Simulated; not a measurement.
# SiC: reflectivity and absorption

Moissanite 3C (SiC), space group F4̄3m (No. 216), a = 4.358 Å. The program computed the response with PBE, from independent transitions between the bands, on a mesh of 14 × 14 × 14 k-points, with Gaussian lines of 0.33 eV full width. The curves follow from the dielectric function.

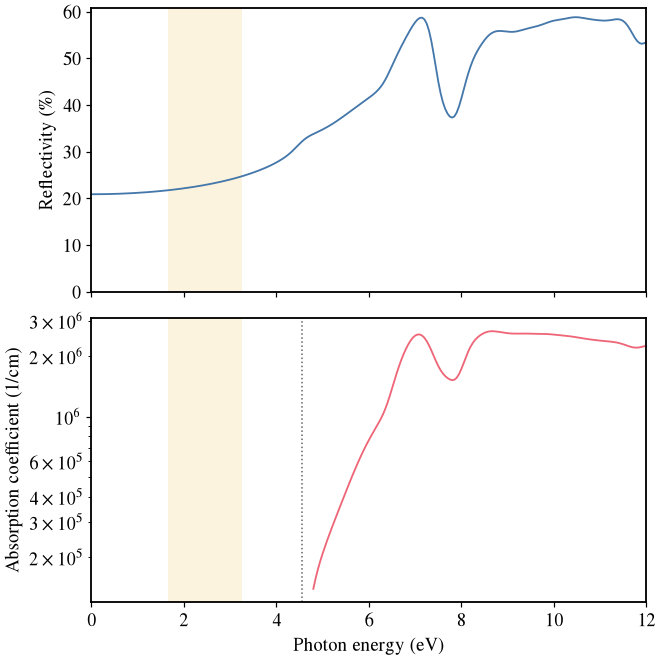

At normal incidence a surface in air reflects 22.1 % of light of 2.0 eV. The dotted line marks the smallest vertical gap on the mesh, 4.55 eV. The absorption curve is drawn from 4.8 eV on, since nearer the gap the width of the lines shapes it. At 6.0 eV the coefficient is 770000 per cm, so the intensity falls to 1/e within 13.1 nm. Visible light is shaded.

Small bumps, above all near the onset, can be left over from the k-mesh. Excitons are missing, so measured absorption is stronger near its onset. Local fields are left out too. The smallest gap of all, 1.50 eV on the mesh, is indirect; the weak absorption that sets in there needs phonons and is missing here. PBE as a rule gives too small gaps, so direct absorption probably starts at a higher energy in the real crystal.

Measured cost: 3.3 s on 4 threads of AMD EPYC 7B13 (Zen 3), shared host (SCF and optical response, PBE, SiC, 2 atoms, k-mesh 9×9×9, cutoff 420 eV, dense mesh 14×14×14).
